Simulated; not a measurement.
## A series of single points on Al2O3

System: Al2O3 (5 atoms in the cell).
Method: DFT PBE, scalar-relativistic, plane waves, PAW, PAW set soft_1, no spin polarisation.

The 6 runs differ only in the geometry, by a strain of the cell at fixed fractional positions. Against run 4, the strain is εzz = η. The structure derives from a Materials Project entry.

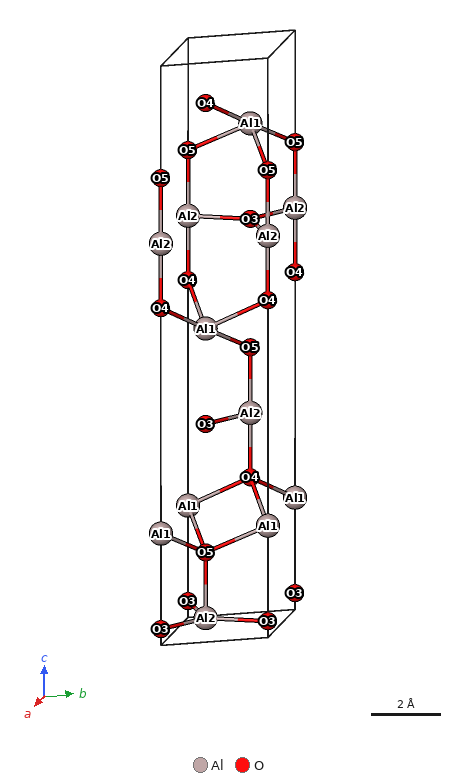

Figure 1. The structure of run 4 (ball-and-stick view of the cell 3 times as large as that of the calculation, set on its symmetry axes, seen slightly off an axis; atoms are numbered from 1 in the order of the input).

## Input of run 4
```yaml
crystal:
  lattice:
    - [1.6234, 0.937270427, 5.8351300435]
    - [-1.6234, 0.937270427, 5.8351300435]
    - [0.0, -1.874540854, 5.8351300435]
  atoms:
    - { symbol: Al, position: [0.807029466, 0.807029466, 0.807029466] }
    - { symbol: Al, position: [0.3067749884, 0.3067749884, 0.3067749884] }
    - { symbol: O, position: [0.97183284, 0.97183284, 0.97183284] }
    - { symbol: O, position: [0.4178835505, 0.4178835505, 0.4178835505] }
    - { symbol: O, position: [0.1934781351, 0.1934781351, 0.1934781351] }
basis:
  ecutwfc: 520.0
kpoints:
  mp_grid: { grid: [9, 9, 9] }
hamiltonian:
  xc: pbe
  pseudopotentials: { kind: paw, paw: { folder: soft_1 } }
scf:
  occupations: { method: gaussian, width: 0.05 }
output:
  forces: true
  stress: true
  eigenvalues: true
```

Command:
```bash
dft run input.yaml --threads 1 --pin off --max-ram 2048MiB --backend cpu --events-out ev --progress --plain --runs-dir out
```

Run 5 differs from it as follows:
```diff
-    - [1.6234, 0.937270427, 5.8351300435]
-    - [-1.6234, 0.937270427, 5.8351300435]
-    - [0.0, -1.874540854, 5.8351300435]
+    - [1.6234, 0.937270427, 6.1463333333]
+    - [-1.6234, 0.937270427, 6.1463333333]
+    - [0.0, -1.874540854, 6.1463333333]
```

## Results, with one run withheld

```tsv
run	strain parameter η (%)	free energy per atom, from the lowest run given (meV)	pressure (GPa)	gap on the mesh (eV)
1	−7.9998	24.13	−9.23	3.03
2	−5.3332	2.97	−14.65	2.91
3	−2.6666	0.00	−19.02	2.79
4	0.0000	11.96	−22.52	2.68
5	5.3333	?	?	?
6	7.9999	114.15	−29.27	2.32
```

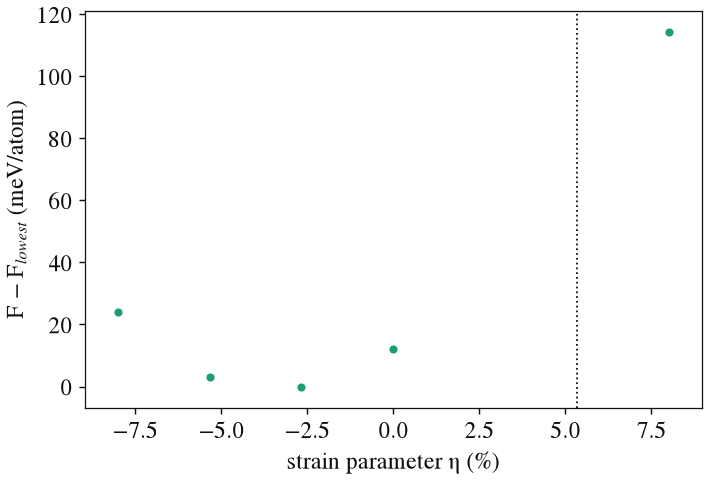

Figure 2. Free energy per atom of the runs given; the dotted line marks run 5.

Fit the runs given and predict run 5.

A cubic polynomial in the coordinate, fitted to the 5 runs given, misses them by at most 0.11 meV per atom. With x = η + 1.5999, it reads F = 3.0488 + 4.0558 x + 1.0019 x² − 0.022798 x³ (meV per atom). At run 5 it gives 71.73 meV per atom, and the run itself gives 70.90. The fit has its minimum at η = −3.5006 %. So low a polynomial doesn't follow these energies more closely. The gap on the mesh goes, without turning, from 3.03 eV in run 1 to 2.32 eV in run 6; run 5 has 2.45 eV. These are gaps of this functional on this mesh, which can miss the band edges; they aren't the measured gap.

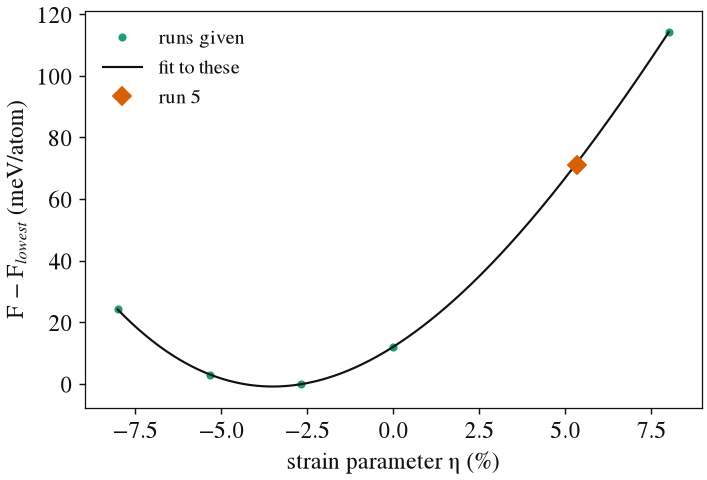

Figure 3. The fit and the withheld run.

## Output, shortened to warnings, some set-up lines, iterations and results (run 5)
```
Basis set: ecut = 520 eV, 1481 PW (Γ), FFT grids on a1−a3, a2−a3, a3, exchange–correlation on 50×50×96 points (8 copies of the dense FFT grid, shifted against one another)
Symmetry: 6 space group operations
k-points: 85 of 729 (time reversal used)
Initial density: superposition of atomic densities (chi_scale 0.1, normalization cell, long waves kept (reshape's long-wave potential 0.01 eV rms))
[...]
SCF iter   1: F=—  HF=-2785.148848 eV  |F-HF|=—  |Δ(HF+E_count)|=         —  Δρ=1.06e-1  dr2=7.05e0  ethr=3.10e-3  ⟨swp⟩=5.8  Hψ=7569  notcnv=0
SCF iter   2: F=—  HF=-2783.448707 eV  |F-HF|=—  |Δ(HF+E_count)|=    1.70e0  Δρ=2.99e-2  dr2=4.27e-1  ethr=3.10e-3  ⟨swp⟩=2.4  Hψ=3529  notcnv=0  defer=85
SCF iter   3: F=—  HF=-2783.397780 eV  |F-HF|=—  |Δ(HF+E_count)|=   5.09e-2  Δρ=1.03e-2  dr2=4.54e-2  ethr=1.78e-3  ⟨swp⟩=2.0  Hψ=1700  notcnv=0  defer=85
SCF iter   4: F=—  HF=-2783.399881 eV  |F-HF|=—  |Δ(HF+E_count)|=   2.10e-3  Δρ=8.57e-4  dr2=2.26e-4  ethr=1.89e-4  ⟨swp⟩=3.0  Hψ=2711  notcnv=0  defer=85
SCF iter   5: F=—  HF=-2783.399962 eV  |F-HF|=—  |Δ(HF+E_count)|=   8.09e-5  Δρ=2.33e-4  dr2=1.92e-5  ethr=9.44e-7  ⟨swp⟩=2.0  Hψ=2125  notcnv=0
SCF iter   6: F=—  HF=-2783.399978 eV  |F-HF|=—  |Δ(HF+E_count)|=   1.61e-5  Δρ=5.43e-5  dr2=1.15e-6  ethr=7.99e-8  ⟨swp⟩=2.0  Hψ=2125  notcnv=0
SCF iter   7: F=-2783.399978 eV  HF=-2783.399978 eV  |F-HF|=7.50e-9  |Δ(HF+E_count)|=   2.37e-7  Δρ=1.19e-5  dr2=4.19e-8  ethr=4.17e-10  ⟨swp⟩=5.1  Hψ=6645  notcnv=0
SCF 1 converged in 7 iterations: F = -2783.399978 eV  dr2 = 4.19e-8
SCF converged after 7 iterations
Free energy (F): -2783.399978 eV
Harris-Foulkes:  -2783.399978 eV  (|F-HF|=7.50e-9)
Internal energy: -2783.399978 eV  (E = F + TS)
E sigma→0 (E₀):  -2783.399978 eV
Fermi energy:    6.461653 eV
--- Per-component energies (eV) ---
  E_band       = -25.297748
  E_kinetic    = 549.058936
  E_local      = -1128.063428  (includes V_loc(G=0)·N_el)
  E_nonlocal   = 172.266227
  E_hartree    = 424.236266
  E_xc         = -289.800383
  E_vxc        = -332.147641  (∫ρ·V_xc dr)
  E_paw        = -1425.026638  (= ΣΔE_a)
  E_vpaw       = -134.879738  (= ΣTr[D̂ρ^β])
  E_aug_tail   = 0.000646  (compensation charges beyond the density's cutoff)
  E_ewald      = -1086.071604
  E_smearing   = -0.000000  (= −TS)
  E_closure    = 0.000000  (closes the sum)
  Σ components = -2783.399978   (vs F -2783.399978, Δ=0.00e0)
--- Forces (eV/Å), atoms counted from 1 ---
  atom   1  Al    -0.00000000     0.00000000     0.08762148
  atom   2  Al     0.00000000     0.00000000     0.02915579
  atom   3  O     -0.00000000    -0.00000000     0.00749560
  atom   4  O     -0.00000000    -0.00000000     0.22001316
  atom   5  O      0.00000000     0.00000000    -0.34426168
  max |Σ_I F_I| component: 2.43e-5 eV/Å
--- Stress (GPa, compression-positive) ---
      -30.263996       0.000000       0.000000
        0.000000     -30.263996      -0.000000
        0.000000      -0.000000     -22.099520
  P = ⅓ Tr σ = -27.5425 GPa (-275.425 kbar)
```

Time and hardware: 6 timed runs behind this (PBE single point; inputs of 5 atoms) needed 7.8 to 9.4 s of wall time each (median 8.4 s), on one thread of Intel Xeon Platinum 8259CL (Skylake/Cascade Lake). The hosts were shared with other jobs. The program was a development build.
